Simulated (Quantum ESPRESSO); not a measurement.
# Monolayer MgAl₂S₄: bands and energy distribution curves

A single sheet of MgAl₂S₄, cut from the crystal (space group R3̄m), with relaxed atoms (a = 3.641 Å in the plane). On the left, the states along lines of the zone; on the right, cuts at fixed wave vector, each scaled to its own maximum. Taken from a PBEsol calculation by Quantum ESPRESSO (a plane-wave cutoff of 544 eV and 12 × 12 × 1 k-points). Zero is the highest filled state on the path.

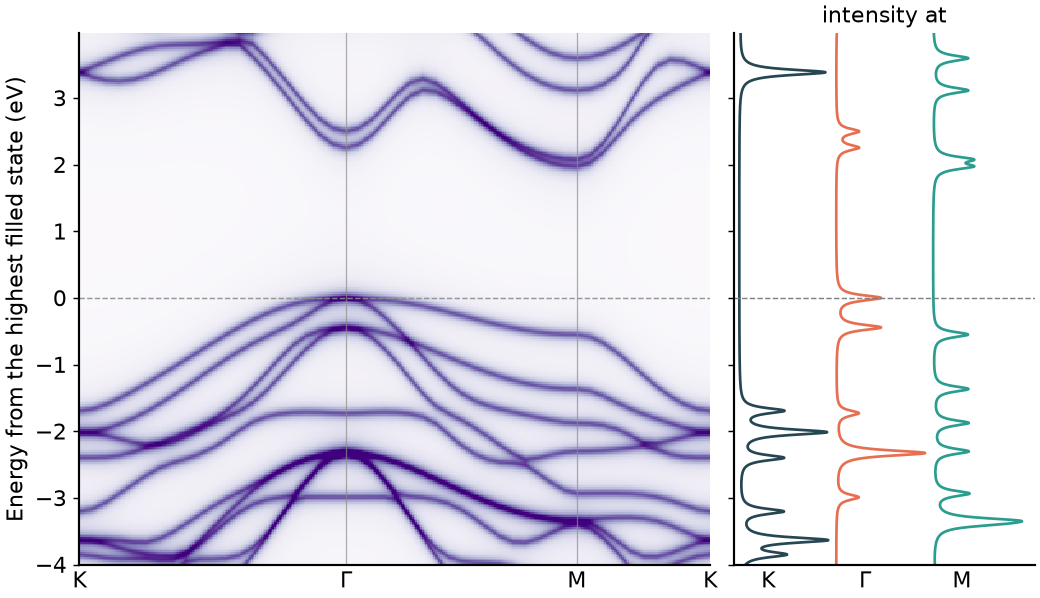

The highest filled state on the path lies at Γ, the lowest empty one at M: an indirect gap of 1.97 eV, with 2.25 eV for the smallest vertical step, at Γ. The curve at M has its uppermost filled peaks at −0.55, −1.37, −1.88 and −2.30 eV.

For this picture levels are drawn 100 meV wide (full width at half height), and joined by number between the computed points, so a crossing can look like a narrow gap; dark means much weight. Intensities here are pure spectral weight; light polarisation and matrix elements would change them. Photoemission itself sees only the part below zero. Whether MgAl₂S₄ takes this crystal structure at room conditions isn't tested here. Gaps from this functional are too small as a rule. Spin–orbit coupling is left out.

Wall times in the study that this comes from, which may hold more runs than are used here (Quantum ESPRESSO's pw.x, PBEsol, MgAl2S4, 7 atoms, cutoff 544.2 eV), all on 8 MPI ranks of Arm Neoverse N1, shared host:

| run | k-mesh | wall time |
| --- | --- | --- |
| SCF | 12×12×1 | 70 s |
| bands at fixed density | – | 73 s |

Each time is that of one step. Some steps read the files of earlier runs, which need not all be listed here.

[This study's Quantum ESPRESSO runs used version 7.5.]
